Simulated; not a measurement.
# TaGe2: one candidate of a structure search, part 2 of 2

Where does this trial cell of TaGe2 go when cell and atoms are let free?

DFT PBE, scalar-relativistic, plane waves, PAW. The steps go on from the part before.

## Step 4: Full relaxation

The end of the coarse run is made exact in the group found at a tolerance of 0.06 Å and reduced to its primitive cell.

File input.yaml:

```yaml
crystal:
  lattice:
    - [0.0, 3.135522997, 3.135522997]
    - [3.135522997, 0.0, 3.135522997]
    - [3.135522997, 3.135522997, 0.0]
  atoms:
    - { symbol: Ta, position: [0.0, 0.0, 0.0] }
    - { symbol: Ge, position: [0.25, 0.25, 0.25] }
    - { symbol: Ge, position: [0.75, 0.75, 0.75] }
basis:
  ecutwfc: 420
kpoints:
  mp_grid: { grid: [12, 12, 12] }
hamiltonian:
  xc: pbe
scf:
  occupations: { method: gaussian, width: 0.1 }
output:
  forces: true
  stress: true
  eigenvalues: true
  write_density: true
  write_potential: true
  elf: true
  volumetric_format: npy
relax:
  adjacent_minimum: "off"
  f_tol: 0.01
  max_steps: 80
  cell: { stress_tol: 0.05 }
```

Command:

```sh
> dft run input.yaml --threads 1 --pin off --max-ram 2560MiB --backend cpu --events-out ev --progress --plain --runs-dir out
```

The log of the run:

```text
Warning: RAYON_NUM_THREADS=1 ignored (pool sized by the plan → 1); use --threads N
Engine: dft, x86_64-unknown-linux-gnu
Pseudopotentials: kind: paw
Pseudopotential: Ta, paw, valence charge 13, recommended cutoff 420 eV (normal), Ta.paw
Pseudopotential: Ge, paw, valence charge 14, recommended cutoff 420 eV (normal), Ge.paw
Functional definition: PBE
  parameter kappa = 0.804
  parameter beta = 0.06672455060314922
  exchange = pbe_x(kappa = kappa, mu = beta*pi^2/3)
  correlation = pbe_c(beta = beta)
Crystal: 3 atoms, lattice volume = 61.654 Å³
Basis set: ecut = 420 eV, 1243 PW (Γ), exchange–correlation on 60×60×60 points (8 copies of the dense FFT grid, shifted against one another)
Bands: 25, of which v1, the nominal top of the filled ones, is band 21 counted from 1 (20 counted from 0)
Symmetry: 48 space group operations
Space group: Fm-3m (ITA 225), of the structure as read, at distance tolerance 4.0e-5 Å
k-points: 72 of 1728
Non-local potential: Ta, projectors of the file, l = 0: 3, l = 1: 2, l = 2: 2, l = 3: 1
Non-local potential: Ge, projectors of the file, l = 0: 2, l = 1: 2, l = 2: 3, l = 3: 1
PAW form: soft (Blöchl's): semilocal exchange-correlation on the pseudo side does not see the compensation charge
PAW one-centre angular grid: Ta, 590 points (default); XC on 64 Gauss nodes
PAW one-centre angular grid: Ge, 590 points (default); XC on 64 Gauss nodes
Initial density: superposition of atomic densities (neutral atoms: chi_scale 0, normalization atom), corrected by the library's trained network
Initial wavefunctions: pseudopotential atomic-orbital guess
Functional: x = pbe(κ = 0.804, μ = 0.2195149727645171), c = pbe(β = 0.06672455060314922)
SCF iter   1: F=—  HF=-18520.851055 eV  |F-HF|=—  |Δ(HF+E_count)|=         —  Δρ=6.28e-3  dr2=5.40e-2  ethr=1.77e-3  ⟨swp⟩=5.6  Hψ=8206  notcnv=0
preconditioner: auto → LDOS  [metal: Δε(μ)=0.003 eV  Ē_g=18.397 eV  σ=0.100 eV  W_gap=0.02  n_scr=14 (ndim 8)  ℏωp=27.2 eV  f_vac=0.032  D(μ)=2.61/eV (n_scr^D=14)  β→1.0]
SCF iter   2: F=—  HF=-18520.840684 eV  |F-HF|=—  |Δ(HF+E_count)|=   1.04e-2  Δρ=1.54e-3  dr2=6.60e-4  ethr=1.32e-4  ⟨swp⟩=1.9  Hψ=2549  notcnv=0  defer=4
SCF iter   3: F=—  HF=-18520.841426 eV  |F-HF|=—  |Δ(HF+E_count)|=   7.42e-4  Δρ=6.04e-4  dr2=3.76e-4  ethr=1.61e-6  ⟨swp⟩=2.0  Hψ=3002  notcnv=0  defer=4
SCF iter   4: F=—  HF=-18520.841334 eV  |F-HF|=—  |Δ(HF+E_count)|=   9.21e-5  Δρ=2.58e-4  dr2=2.45e-5  ethr=9.16e-7  ⟨swp⟩=2.0  Hψ=2996  notcnv=0  defer=4
SCF iter   5: F=—  HF=-18520.841299 eV  |F-HF|=—  |Δ(HF+E_count)|=   3.50e-5  Δρ=2.82e-5  dr2=1.71e-7  ethr=5.99e-8  ⟨swp⟩=2.0  Hψ=2994  notcnv=0  defer=4
SCF iter   6: F=-18520.841299 eV  HF=-18520.841299 eV  |F-HF|=9.31e-9  |Δ(HF+E_count)|=   4.04e-7  Δρ=3.26e-6  dr2=2.93e-9  ethr=2.44e-10  ⟨swp⟩=10.1  Hψ=13294  notcnv=0
SCF 1 converged in 6 iterations: F = -18520.841299 eV  dr2 = 2.93e-9
relax step   1: F+E_penalty+E_count = -18520.84129898 eV  Δ(F+E_penalty+E_count) = +0.000e0 eV  max|allowed force component| = 3.084e-17 eV/Å  Δτ_max = 0.0000 Å  P = +0.168 GPa  Ω = 61.654 Å³  (6 SCF iters, dr2 threshold 1.00e-7 eV, accepted)
Crystal: 3 atoms, lattice volume = 61.859 Å³
Initial density: handed on by an earlier stage of this run
Initial wavefunctions: those handed on with the density
iter 1 solved again at ethr=2.96e-7 eV; its pass at ethr=3.10e-3 eV (dr2=1.21e-4 eV) is discarded
SCF iter   1: F=—  HF=-18520.841273 eV  |F-HF|=—  |Δ(HF+E_count)|=         —  Δρ=2.68e-4  dr2=1.07e-4  ethr=2.96e-7  ⟨swp⟩=2.0  Hψ=8522  notcnv=0
preconditioner: auto → LDOS  [metal: Δε(μ)=0.020 eV  Ē_g=18.464 eV  σ=0.100 eV  W_gap=0.11  n_scr=14 (ndim 8)  ℏωp=27.1 eV  f_vac=0.033  D(μ)=2.56/eV (n_scr^D=14)  β→1.0]
SCF iter   2: F=—  HF=-18520.841253 eV  |F-HF|=—  |Δ(HF+E_count)|=   2.04e-5  Δρ=7.27e-5  dr2=2.24e-6  ethr=2.62e-7  ⟨swp⟩=2.0  Hψ=2190  notcnv=0
SCF iter   3: F=—  HF=-18520.841254 eV  |F-HF|=—  |Δ(HF+E_count)|=   6.16e-7  Δρ=4.37e-5  dr2=1.33e-6  ethr=1.72e-10  ⟨swp⟩=11.0  Hψ=15634  notcnv=0
SCF iter   4: F=-18520.841253 eV  HF=-18520.841253 eV  |F-HF|=6.81e-8  |Δ(HF+E_count)|=   8.41e-7  Δρ=1.11e-5  dr2=6.90e-8  ethr=1.72e-10  ⟨swp⟩=6.9  Hψ=12442  notcnv=0
SCF 2 converged in 4 iterations: F = -18520.841253 eV  dr2 = 6.90e-8
relax step   2: F+E_penalty+E_count = -18520.84125265 eV  Δ(F+E_penalty+E_count) = +4.634e-5 eV  max|allowed force component| = 1.388e-16 eV/Å  Δτ_max = 0.0000 Å  P = -0.167 GPa  Ω = 61.859 Å³  energy of the carried Pulay correction = -4.623e-5 eV  (4 SCF iters, dr2 threshold 7.06e-8 eV, rejected (line search))
Crystal: 3 atoms, lattice volume = 61.754 Å³
iter 1 solved again at ethr=7.35e-8 eV; its pass at ethr=3.10e-3 eV (dr2=3.02e-5 eV) is discarded
SCF iter   1: F=—  HF=-18520.841336 eV  |F-HF|=—  |Δ(HF+E_count)|=         —  Δρ=1.35e-4  dr2=2.68e-5  ethr=7.35e-8  ⟨swp⟩=2.0  Hψ=8521  notcnv=0
preconditioner: auto → LDOS  [metal: Δε(μ)=0.017 eV  Ē_g=18.463 eV  σ=0.100 eV  W_gap=0.10  n_scr=14 (ndim 8)  ℏωp=27.1 eV  f_vac=0.031  D(μ)=2.55/eV (n_scr^D=14)  β→1.0]
SCF iter   2: F=—  HF=-18520.841336 eV  |F-HF|=—  |Δ(HF+E_count)|=   7.26e-8  Δρ=4.10e-5  dr2=7.79e-7  ethr=6.54e-8  ⟨swp⟩=2.2  Hψ=2387  notcnv=0
SCF iter   3: F=—  HF=-18520.841330 eV  |F-HF|=—  |Δ(HF+E_count)|=   5.27e-6  Δρ=2.76e-5  dr2=4.49e-7  ethr=1.90e-9  ⟨swp⟩=2.0  Hψ=3006  notcnv=0
SCF iter   4: F=—  HF=-18520.841330 eV  |F-HF|=—  |Δ(HF+E_count)|=   3.26e-7  Δρ=9.24e-6  dr2=9.62e-8  ethr=1.10e-9  ⟨swp⟩=2.0  Hψ=2683  notcnv=0
SCF iter   5: F=—  HF=-18520.841330 eV  |F-HF|=—  |Δ(HF+E_count)|=   3.00e-8  Δρ=1.77e-6  dr2=3.12e-9  ethr=2.35e-10  ⟨swp⟩=2.0  Hψ=2999  notcnv=0
SCF iter   6: F=—  HF=-18520.841330 eV  |F-HF|=—  |Δ(HF+E_count)|=  8.37e-10  Δρ=2.24e-7  dr2=5.54e-11  ethr=7.60e-12  ⟨swp⟩=2.0  Hψ=3003  notcnv=0
SCF iter   7: F=-18520.841330 eV  HF=-18520.841330 eV  |F-HF|=3.64e-12  |Δ(HF+E_count)|=  1.09e-11  Δρ=1.78e-8  dr2=2.74e-13  ethr=1.00e-12  ⟨swp⟩=6.0  Hψ=8086  notcnv=0
SCF 3 converged in 7 iterations: F = -18520.841330 eV  dr2 = 2.74e-13
relax step   3: F+E_penalty+E_count = -18520.84133013 eV  Δ(F+E_penalty+E_count) = -3.114e-5 eV  max|allowed force component| = 1.449e-16 eV/Å  Δτ_max = 0.0000 Å  P = +0.004 GPa  Ω = 61.754 Å³  energy of the carried Pulay correction = -2.254e-5 eV  (7 SCF iters, accepted)
Initial wavefunctions: pseudopotential atomic-orbital guess (no wavefunctions were taken with the density)
iter 1 solved again at ethr=1.33e-8 eV; its pass at ethr=3.10e-3 eV (dr2=5.44e-6 eV) is discarded
SCF iter   1: F=—  HF=-18520.841351 eV  |F-HF|=—  |Δ(HF+E_count)|=         —  Δρ=1.67e-6  dr2=2.61e-10  ethr=1.33e-8  ⟨swp⟩=3.5  Hψ=13592  notcnv=0
preconditioner: auto → LDOS  [metal: Δε(μ)=0.018 eV  Ē_g=18.466 eV  σ=0.100 eV  W_gap=0.10  n_scr=14 (ndim 8)  ℏωp=27.1 eV  f_vac=0.031  D(μ)=2.55/eV (n_scr^D=14)  β→1.0]
SCF iter   2: F=—  HF=-18520.841351 eV  |F-HF|=—  |Δ(HF+E_count)|=   6.22e-7  Δρ=6.47e-7  dr2=2.09e-10  ethr=1.00e-12  ⟨swp⟩=3.1  Hψ=3878  notcnv=0
SCF iter   3: F=—  HF=-18520.841351 eV  |F-HF|=—  |Δ(HF+E_count)|=  1.64e-10  Δρ=2.08e-7  dr2=1.34e-11  ethr=1.00e-12  ⟨swp⟩=4.8  Hψ=9452  notcnv=0
SCF iter   4: F=-18520.841351 eV  HF=-18520.841351 eV  |F-HF|=3.64e-12  |Δ(HF+E_count)|=  2.18e-11  Δρ=4.64e-8  dr2=1.29e-12  ethr=1.00e-12  ⟨swp⟩=5.0  Hψ=7648  notcnv=0
SCF 4 converged in 4 iterations: F = -18520.841351 eV  dr2 = 1.29e-12
relax step   4: F+E_penalty+E_count = -18520.84135124 eV  Δ(F+E_penalty+E_count) = -2.111e-5 eV  max|allowed force component| = 1.110e-16 eV/Å  Δτ_max = 0.0000 Å  P = +0.004 GPa  Ω = 61.754 Å³  stress off target by 4.25e-3 GPa  SCF on the basis re-selected at this cell (its energy is not comparable with the rows above)  (4 SCF iters)
basis re-selected at this cell: Δ(F+E_penalty+E_count) = -2.111e-5 eV, ΔP = +0.000 GPa vs the last step (what re-selecting the basis moved, of the pressure what is left beyond the Pulay correction that the steps carried, after the strain that the cell walked since its last selection, with what the two solves' SCF thresholds leave and, on support functions, any second-order correction that the steps lacked; it is no measure of the basis error at this ecutwfc). This SCF's stress stands 4.25e-3 GPa from its target on what of the cell is left free (relax.cell.stress_tol is 5.00e-2 GPa) and its largest allowed force component is 1.11e-16 eV/Å (relax.f_tol is 1.00e-2 eV/Å): within both
SCF converged after 4 iterations
Free energy (F): -18520.841351 eV
Harris-Foulkes:  -18520.841351 eV  (|F-HF|=3.64e-12)
Internal energy: -18520.828590 eV  (E = F + TS)
E sigma→0 (E₀):  -18520.834970 eV
Entropy (-TS):   -0.012762 eV (-4.254 meV/atom)
Fermi energy:    11.933313 eV
--- Per-component energies (eV) ---
  E_band       = -397.635225
  E_kinetic    = 587.405156
  E_local      = -5319.462203  (includes V_loc(G=0)·N_el)
  E_nonlocal   = 850.119291
  E_hartree    = 2275.610334
  E_xc         = -368.718459
  E_vxc        = -332.090385  (∫ρ·V_xc dr)
  E_paw        = -12434.239957  (= ΣΔE_a)
  E_vpaw       = -734.828449  (= ΣTr[D̂ρ^β])
  E_aug_tail   = 0.000708  (compensation charges beyond the density's cutoff)
  E_ewald      = -4111.543459
  E_smearing   = -0.012762  (= −TS)
  E_closure    = -0.000000  (closes the sum)
  Σ components = -18520.841351   (vs F -18520.841351, Δ=0.00e0)
--- Forces (eV/Å), atoms counted from 1 ---
  atom   1  Ta     0.00000000    -0.00000000     0.00000000
  atom   2  Ge    -0.00000000     0.00000000     0.00000000
  atom   3  Ge     0.00000000    -0.00000000    -0.00000000
  max |Σ_I F_I| component: 2.78e-17 eV/Å
--- Stress (GPa, compression-positive) ---
        0.004252      -0.000000       0.000000
        0.000000       0.004252       0.000000
        0.000000       0.000000       0.004252
  P = ⅓ Tr σ = 0.0043 GPa (0.043 kbar)
--- Band table (eV; the first three rows and the last of 72) ---
  k-point 0: bands = ["-56.2006", "-22.7438", "-22.7438", "-22.7438", "-12.4348", "-12.4348", "-12.4084", "-12.4084", "-12.4084", "-12.3824", "-12.3824", "-12.3824", "-12.3365", "-12.3365", "0.3110", "7.2747", "8.2270", "8.2270", "8.2270", "11.9612", "11.9612", "15.1357", "15.1357", "15.1357", "16.9050"]
  k-point 1: bands = ["-56.2005", "-22.7448", "-22.7439", "-22.7439", "-12.4331", "-12.4331", "-12.4094", "-12.4081", "-12.4081", "-12.3828", "-12.3828", "-12.3822", "-12.3381", "-12.3381", "0.3942", "6.6641", "8.2785", "8.2785", "8.9209", "11.8433", "11.8433", "14.6637", "15.1504", "15.1504", "16.2121"]
  k-point 2: bands = ["-56.2005", "-22.7476", "-22.7443", "-22.7443", "-12.4281", "-12.4281", "-12.4113", "-12.4072", "-12.4072", "-12.3841", "-12.3841", "-12.3824", "-12.3431", "-12.3431", "0.6387", "5.8318", "8.4225", "8.4225", "9.9688", "11.5901", "11.5901", "13.4824", "14.9163", "14.9163", "15.5268"]
  k-point 71: bands = ["-56.2002", "-22.7542", "-22.7542", "-22.7488", "-12.4139", "-12.4118", "-12.4118", "-12.4053", "-12.3970", "-12.3970", "-12.3926", "-12.3875", "-12.3586", "-12.3586", "3.5227", "3.5227", "6.8563", "7.5263", "10.5768", "10.5768", "11.5363", "12.4583", "13.5758", "16.4252", "16.4252"]
--- Relaxed structure (3 steps of the walk, 2 accepted, 1 SCFs on fresh bases) ---
  F+E_penalty+E_count = -18520.84135124 eV   max|allowed force component| = 1.110e-16 eV/Å   (the final SCF, on the basis selected at the relaxed cell)
  cell:  # Å, volume = 61.7540 Å³
    - [3.0572232197373535e-34, 3.1372195965047363, 3.1372195965047363]
    - [3.1372195965047363, -1.528611609868677e-34, 3.1372195965047363]
    - [3.1372195965047363, 3.1372195965047363, -8.662132455922502e-34]
  atoms:
    - { symbol: Ta, position: [-3.592334708220292e-35, 4.9359611964897e-35, -2.0354341741938344e-35] }
    - { symbol: Ge, position: [0.25, 0.25, 0.25] }
    - { symbol: Ge, position: [0.7500000000000001, 0.7500000000000001, 0.7500000000000001] }
```

Run time: 8.6 s. Hardware: 1 thread of AMD EPYC 9R45 (Zen 5), shared host; peak memory 0.44 GiB.

The steps of the relaxation:

| step | E - E(step 1) (eV/cell) | largest force component (eV/Å) | pressure (GPa) | volume (Å³) |
| --- | --- | --- | --- | --- |
| 1 | 0.0000 | 0.0000 | 0.17 | 61.65 |
| 2 | 0.0000 | 0.0000 | -0.17 | 61.86 |
| 3 | 0.0000 | 0.0000 | 0.00 | 61.75 |
| 4 | -0.0001 | 0.0000 | 0.00 | 61.75 |

Step 1 is the start. Step 4 repeats the geometry before it on a plane-wave basis chosen anew for that cell, so its energy need not be comparable with the rows above. Step 2 was tried and not accepted.

Lengths and angles in the start's conventional setting:

|  | before | after | change |
| --- | --- | --- | --- |
| a (Å) | 6.271 | 6.274 | +0.1 % |
| b (Å) | 6.271 | 6.274 | +0.1 % |
| c (Å) | 6.271 | 6.274 | +0.1 % |
| volume (Å³/atom) | 20.55 | 20.58 | +0.2 % |
| shortest distance (Å) | 2.715 | 2.717 | +0.1 % |
| space group (0.01 Å) | Fm-3m | Fm-3m | same |

Forces and stress were held to the start's 48 operations: a distortion of lower symmetry was not tested.

The maps below are laid out on this run's own conventional cell (a, b, c = 6.274, 6.274, 6.274 Å).

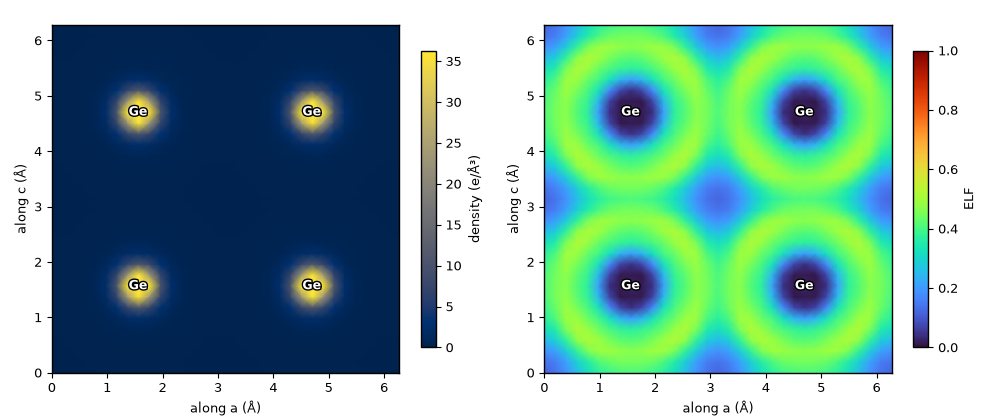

Density (left) and ELF (right) in a lattice plane of the grid's cell (edges 6.27 and 6.27 Å, at 0.250 of the third edge), which holds Ge. Only atoms in the plane are labelled; the density scale stops at 36.29 e/Å³. Both are smooth fields of the valence electrons: close to the nuclei they are not physical.

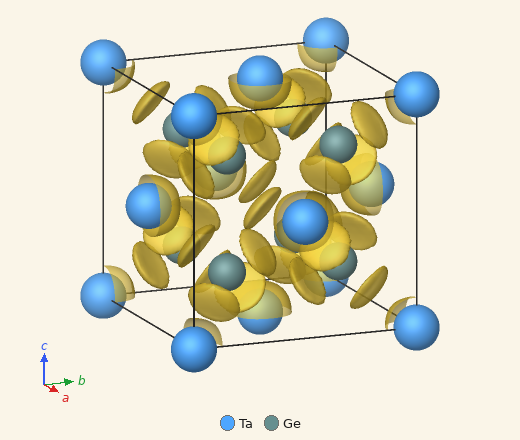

Surface of ELF = 0.52, drawn in one cell.

Maxima of ELF outside the ion cores: 0.58 on the Ge–Ta line, 1.1 Å from Ge.

## Step 5: Outcome

The summary covers parts 1 to 2. Changes of volume or cell count from the first structure of part 1.

```
                              quantity                                                                      value
symmetry at the end (tolerance 0.05 Å)                                                space group Fm-3m (No. 225)
                     conventional cell  a = 6.274 Å, b = 6.274 Å, c = 6.274 Å, α = 90.00°, β = 90.00°, γ = 90.00°
                                volume                                                              20.58 Å³/atom
              energy over the elements                                                              +0.46 eV/atom
                       gap on the mesh                                                               none (metal)
```

What this shows: The space group Fm-3m (No. 225) is kept, and the volume per atom grows by 15.5 % from the first guess. The formation energy is positive, so the separate elements lie lower. No finished test with a distortion of lower symmetry is shown, so the end may be a saddle point. The runs treat Ta without spin-orbit coupling.
